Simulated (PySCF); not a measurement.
# C3HF7: NMR shifts

Wanted: the NMR shifts of C3HF7 (`FC(F)C(F)(F)C(F)(F)F`), by calculation.

Computed with PySCF 2.14.0, with density-fitted response routines of our own, on a single molecule in the gas phase. Atoms are numbered from 0 throughout.

## Step 1: The starting structure

11 atoms, charge 0, multiplicity 1; geometry from: GFN2-xTB.

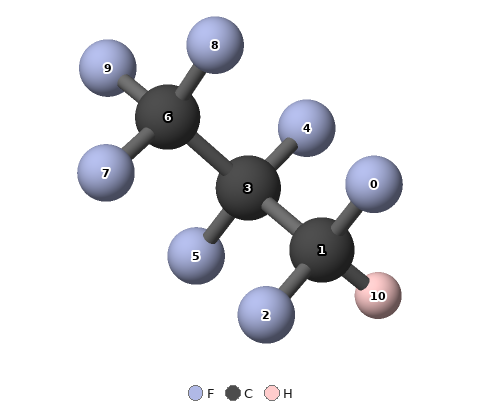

The starting geometry (fluorine light blue, carbon dark grey, hydrogen pink), atoms numbered; sticks join atoms by distance.

## Step 2: NMR shieldings: PBE0/pcSseg-1

Job settings and geometry (Å):

```
{"job": {"kind": "nmr", "xc": "PBE0", "basis": "pcSseg-1"}, "charge": 0, "multiplicity": 1}
F      1.294835     0.402270    -1.486700
C      1.306607     0.299544    -0.150738
F      1.275226     1.538627     0.357742
C      0.075368    -0.508039     0.334102
F      0.174766    -1.770606    -0.126803
F      0.104423    -0.580972     1.679180
C     -1.299514     0.076707    -0.103330
F     -1.463398     1.310393     0.360573
F     -1.406873     0.112839    -1.426593
F     -2.289213    -0.674231     0.367970
H      2.233199    -0.203863     0.168634
```

With the program's defaults for keys left out, this is: GIAO PBE0/pcSseg-1 NMR shielding, non-relativistic, gas phase.

What will the session give for the following? ¹³C shifts against TMS (PBE0/pcSseg-1); ¹H shifts against TMS (PBE0/pcSseg-1); ¹⁹F shifts against CFCl3 (PBE0/pcSseg-1, means over atoms taken as alike). Wanted: ¹³C shifts against TMS; ¹H shifts against TMS; ¹⁹F shifts against CFCl3.

The runs gave:

| quantity | value |
| --- | --- |
| ¹³C shifts against TMS (PBE0/pcSseg-1) | 127.4, 117.1, 116.0 ppm |
| ¹H shifts against TMS (PBE0/pcSseg-1) | 6.30 ppm |
| ¹⁹F shifts against CFCl3 (PBE0/pcSseg-1, means over atoms taken as alike) | -93.5, -145.7, -151.4 ppm |
| measured, and computed on the same scale | F0 δ -138.0, -151.4 ppm |

In words: At PBE0/pcSseg-1: Shielding is most anisotropic at F0, F2 (span 173 ppm, paramagnetic term -149 ppm). The one measured ¹⁹F shift is missed by -13.4 ppm (computed less measured, unscaled). Vibration, temperature and solvent are missing from the calculation, and it holds one conformer, so part of the miss against the measured shifts is not the functional's.

**Sources of the measured values.**

From Wikipedia, Fluorine-19 nuclear magnetic resonance spectroscopy: ¹⁹F shift of F0, F2 against CFCl3 (phase not stated) -138 ppm.

Timing: the PBE0/pcSseg-1 NMR shielding run behind this (11 atoms in its input) needed 18 s (wall time) on one thread (processor not recorded).
